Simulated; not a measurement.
# NbSi₂: X-ray emission and the states behind it

NbSi₂ (space group P6₂22, No. 180); a = 4.819 Å and c = 6.592 Å. A PBE calculation by the program (a plane-wave cutoff of 420 eV and 12 × 12 × 6 k-points); the density of states was taken on 12 × 12 × 8 k-points. Each emission line was made from the density of states around the emitting atom, broadened by 0.8 eV (Gaussian, full width), by the core hole's lifetime and by 0.05 eV more for each eV of depth, for the lifetime of the hole that is left in the band, without transition matrix elements; energies count from the Fermi level, not from the core level.

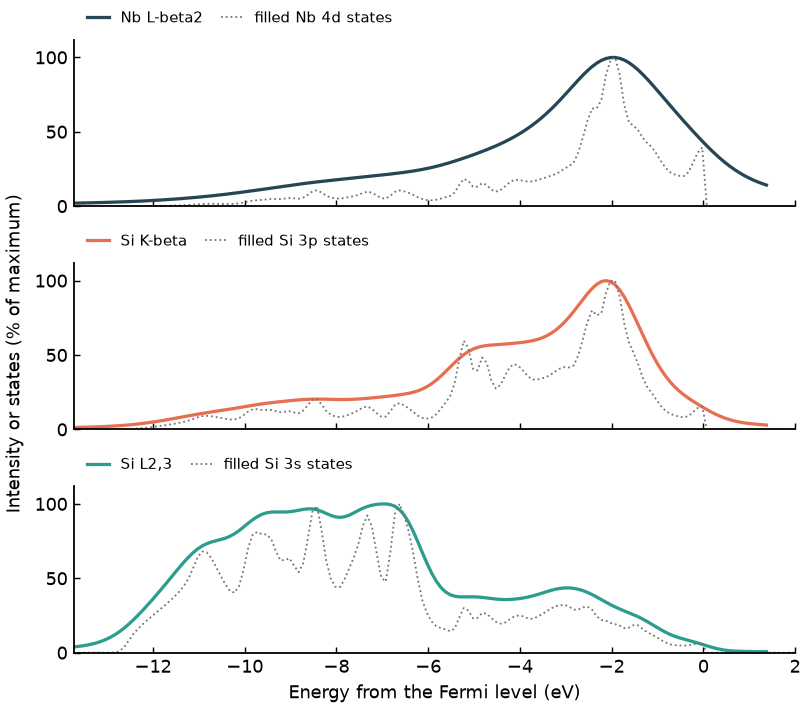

Maxima of at least 15 % of a line's height: Nb L-beta2 at −1.9 eV; Si K-beta at −2.1 eV; Si L2,3 at −8.6 eV (97 %), −7.0 eV (100 %) and −3.0 eV (44 %). Each line shows only some of the states around its own atom: Nb L-beta2 the d states of Nb; Si K-beta the p states of Si; Si L2,3 the s and d states of Si (this run's projection holds Si 3s alone).

The run (SCF, bands and DOS, PBE, NbSi2, 9 atoms, k-mesh 12×12×6, cutoff 420 eV, dense mesh 12×12×8) took 95 s on 2 threads of Arm Neoverse V2, shared host.
